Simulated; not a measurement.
# Ti₅Si₃: crystal structure

Ti₅Si₃ in the hexagonal space group P6₃/mcm, a = 7.446 Å and c = 5.110 Å. This is the relaxed structure, by r²SCAN.

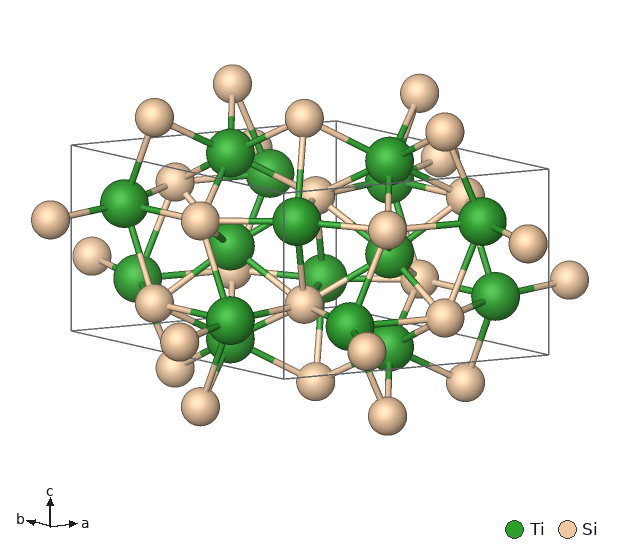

Thin lines mark the conventional cell. Atoms beyond the cell are drawn where they complete the neighbours of those inside.

Of the 10 Ti atoms in the cell, 4 have six Si neighbours, 2.63 Å away. The other 6 have five Si neighbours, two at 2.56 Å and three at 2.66–2.76 Å. Each Si is bound to nine Ti. The bonds link all atoms into one three-dimensional net.

With 2 formula units in a cell of 245.3 Å³ the density is 4.38 g/cm³.

Run time: 4.8 min on 1 thread of Arm Neoverse V2, shared host (cell relaxation, r2SCAN, Ti5Si3, 16 atoms, k-mesh 6×6×8, cutoff 500 eV).
